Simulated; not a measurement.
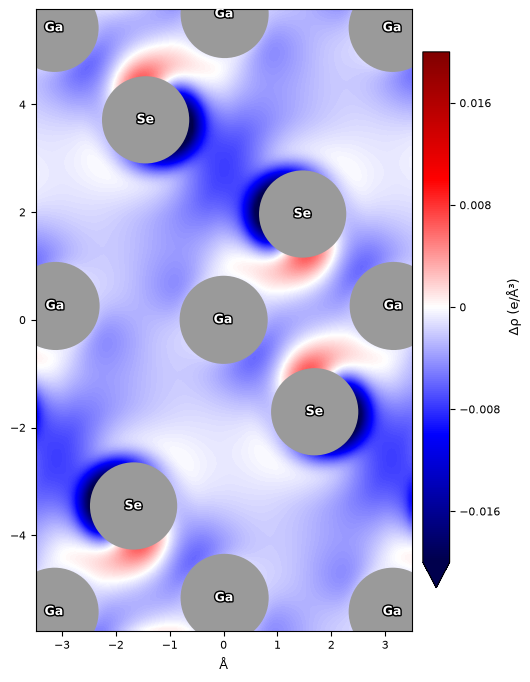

Ga$_{2}$PbSe$_{4}$. Density of the crystal less the densities of its Pb sublattice and of the rest (Ga and Se), each computed alone with the atoms in place (the rest with spin, the Pb sublattice without): a map on the (001) plane of the conventional cell, with grey discs over the atomic cores. Cores are masked to 0.8 Å (Ga), 0.9 Å (Pb) and 0.8 Å (Se).

Space group Cccm; not relaxed (largest force 0.3 eV/Å). The cell comes from a database of computed structures, not from a measurement.

These are results of DFT PBE, scalar-relativistic, plane waves, PAW, not measurements.

Core electrons are frozen (PAW), so the fields are smoothed inside the atomic spheres.

Which way does charge flow, and where does it go?

Over the whole cell, outside the masked cores, the largest gain, 0.05 e/Å³, lies 1.0 Å from a selenium nucleus, and the largest loss, 0.03 e/Å³, lies 1.3 Å from a lead nucleus.
About 0.5 e is rearranged for each Pb atom.
By Bader's partition Pb carries +1.00 e, so it gives electrons to the rest.

How much energy binds the Pb sublattice to the rest, with both frozen?

E(crystal) − E(Pb sublattice) − E(rest) is −6.0 eV for each Pb atom (negative: bound). The references are the frozen sublattices, not the elements, so this isn't a formation energy. A moment in a sublattice run without spin would make it less negative.

Run times: 110 s (whole crystal), 4.2 min (the rest) and 12 s (sublattice Pb), on 4 threads of Arm Neoverse N1 (shared host).
